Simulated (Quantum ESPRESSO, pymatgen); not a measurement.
# Which functional gets the lattice constants of WP₂ right?

WP₂, orthorhombic, space group Cmc2₁ (No. 36), a = 3.165 Å, b = 11.160 Å and c = 4.973 Å, as measured (Monatshefte fuer Chemie und verwandte Teile anderer Wissenschaften 114, 817 (1983)). The cell and the atoms were relaxed at zero pressure with four functionals in Quantum ESPRESSO.

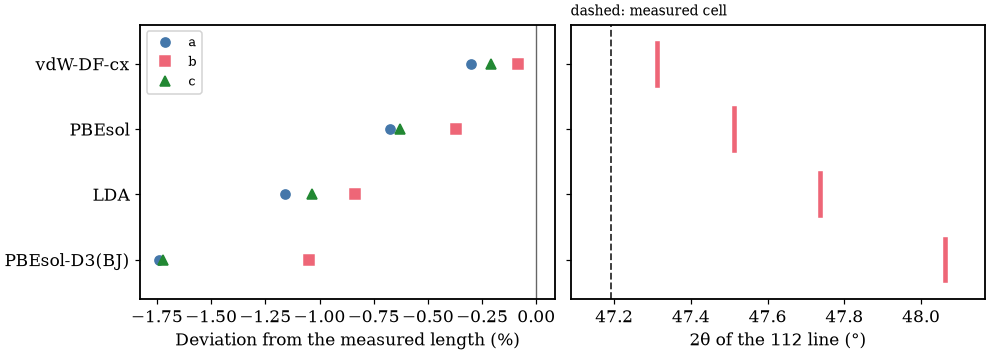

The volume deviates by −4.4 % with PBEsol-D3(BJ), the smallest cell, to −0.6 % with vdW-DF-cx, the largest. The dispersion correction in PBEsol-D3(BJ) makes the cell's volume 2.8 % smaller than with PBEsol alone. In a powder pattern that matters: with Cu Kα radiation (1.5418 Å) the (112) line stands at 47.19° for the measured cell and between 47.31° and 48.06° for the computed ones. The computed cells leave out thermal expansion and zero-point motion, which usually make a real cell slightly larger; the temperature of the measurement isn't recorded.

```
   functional  a (Å)   b (Å)  c (Å)  volume (%)
     measured  3.165  11.160  4.973            
PBEsol-D3(BJ)  3.110  11.043  4.888        −4.4
          LDA  3.128  11.067  4.922        −3.0
       PBEsol  3.143  11.118  4.942        −1.7
    vdW-DF-cx  3.155  11.150  4.963        −0.6
```

Measured cost of the runs behind these results (P2W), on shared hosts:

| program | run | level | atoms | k-mesh | cutoff | hardware | wall time |
| --- | --- | --- | --- | --- | --- | --- | --- |
| pymatgen | X-ray powder pattern | – | – | – | – | 8 threads of Arm Neoverse V1 | 2.3 s |
| Quantum ESPRESSO's pw.x | cell relaxation | PBEsol | 6 | 11×11×7 | 544.2 eV | 8 MPI ranks of Arm Neoverse V1 | 6.4 min |
| Quantum ESPRESSO's pw.x | cell relaxation | LDA | 6 | 11×11×7 | 544.2 eV | 8 MPI ranks of Arm Neoverse V1 | 6.4 min |
| Quantum ESPRESSO's pw.x | cell relaxation | PBEsol-D3(BJ) | 6 | 11×11×7 | 544.2 eV | 8 MPI ranks of Arm Neoverse V1 | 6.6 min |
| Quantum ESPRESSO's pw.x | cell relaxation | vdW-DF-cx | 6 | 11×11×7 | 544.2 eV | 8 MPI ranks of Arm Neoverse V1 | 6 min |

[This study's Quantum ESPRESSO runs used version 7.5.]
